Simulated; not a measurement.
# LiBr: thermopower of holes and electrons

LiBr, cubic, space group Fm3̄m (No. 225), with a = 5.501 Å. Bands from Quantum ESPRESSO (LDA, 20 × 20 × 20 k-points) were interpolated to a fine mesh. The Boltzmann equation is solved for rigid bands with a constant relaxation time τ.

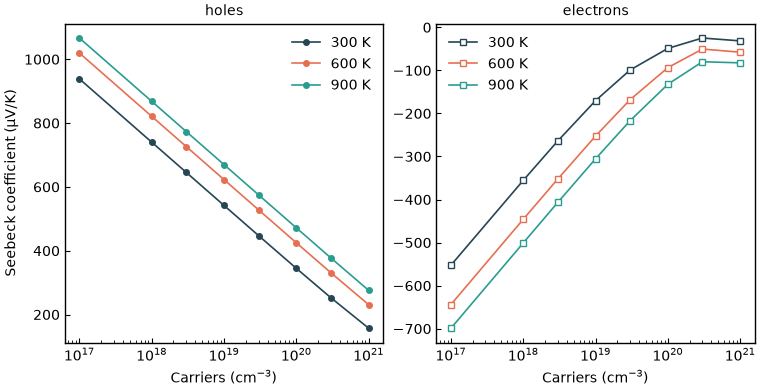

With 10²⁰ carriers per cm³ at 300 K, holes give 345 µV/K and electrons −49 µV/K. The density-of-states masses at 300 K, all valleys counted, are 9.1 m_e for holes and 0.34 m_e for electrons; the heavier side has the larger |S|. Between 10¹⁸ and 10¹⁹ cm⁻³ |S| of holes falls by 198 µV/K, close to (k_B/e) ln 10 = 198 µV/K, the step per tenfold doping when carriers are few enough for Boltzmann statistics. At every doping shown |S| is larger at 900 K than at 300 K. A crystal with so wide a gap can hardly be doped like this; the curves show what its bands alone would give. The bands have no spin–orbit coupling, which in a crystal with Br shifts and splits the band edges somewhat.

Unless a measurement is named, the values are calculated.

Measured cost of this study's runs, whether or not they are used above (Quantum ESPRESSO's pw.x, LDA, LiBr, 2 atoms, cutoff 74 Ry), all on 4 MPI ranks of Intel Xeon Platinum 8259CL at 2.50GHz (Skylake/Cascade Lake), shared host:

| run | k-mesh | dense mesh | runs | wall time |
| --- | --- | --- | --- | --- |
| SCF | 6×6×6 | – | 1 | 2.9 s |
| SCF | 8×8×8 | – | 1 | 5 s |
| states at fixed density | 20×20×20 | 20×20×20 | 1 | 35 s |
| bands at fixed density | – | – | 3 | 3.4 to 26 s each |

Each time is that of one step. Some steps read the files of earlier runs, which need not all be listed here.

[This study's Quantum ESPRESSO runs used version 7.5.]
